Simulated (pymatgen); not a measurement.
# What a change of the lattice constants does to the lines of VO

VO, monoclinic, space group P2₁/m (No. 11), with a = 3.132 Å, b = 3.129 Å, c = 4.393 Å and β = 90.3° (computed by DFT). Kinematic patterns for Cu Kα₁ radiation (1.5406 Å), computed for this cell and for copies with all axes scaled by −2.0 % and −1.0 %.

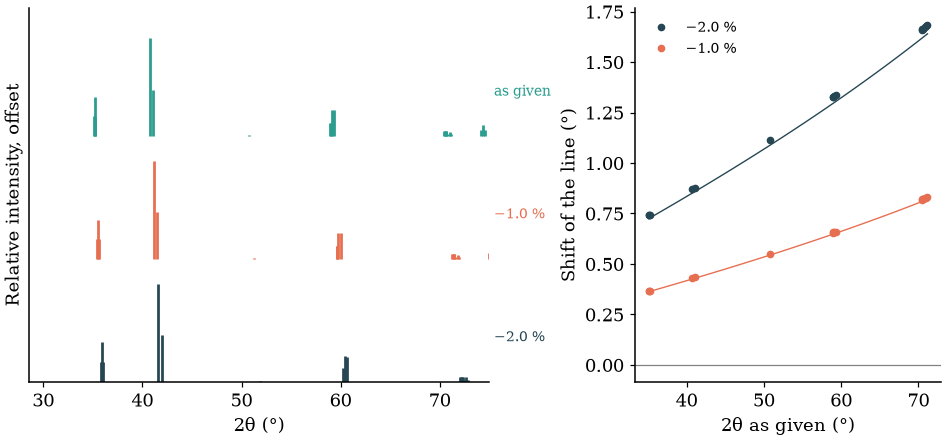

When every axis shrinks by 2.0 %, (101̄) at 35.07° moves by 0.74° and (103) at 71.16° by 1.68°. Differentiating Bragg's law gives Δ(2θ) = −2 tan θ · Δd/d (the curves on the right), so the same strain shifts lines at high angles most. That's why lattice constants are best taken from them. The run says nothing on whether this crystal structure is the stable one.

Cost of the run (pymatgen, X-ray powder pattern, VO): 1.2 s of wall time on 1 thread of Arm Neoverse V2, shared host.
